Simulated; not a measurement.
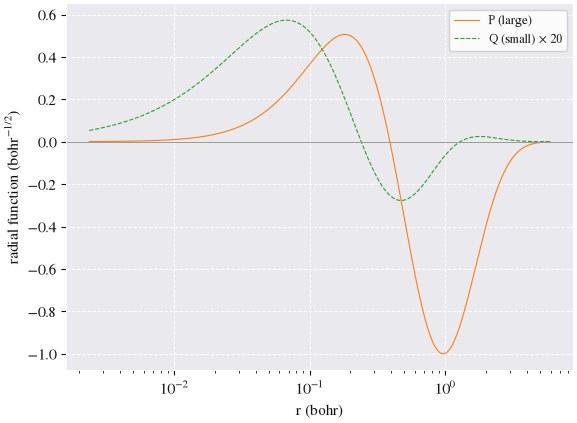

The Sc²⁺ ion in the configuration [Ar] 3d1 (3d3/2: 1). The calculation used the in-house radial solver at this level: Dirac Kohn-Sham, PBE, spin-unpolarised, spherical densities, finite nucleus.

The plot shows the large and small radial components of one occupied spinor.

**Which spinor (n, l, j) is it?**

It is 3p1/2. The spinor has κ = 1: the large component has l = 1 and 1 radial node (r = 0.391 bohr), the small one has l = 0. The small component carries 0.016 % of the norm; ⟨r⟩ = 1.16 bohr and the eigenvalue is −49.3 eV. The nodes of P give n − l − 1 and its extent picks the shell; Q has as many nodes as P for κ < 0 and one more for κ > 0.

Time and hardware: the run behind this took 0.1 s of wall time on one thread (processor not recorded).
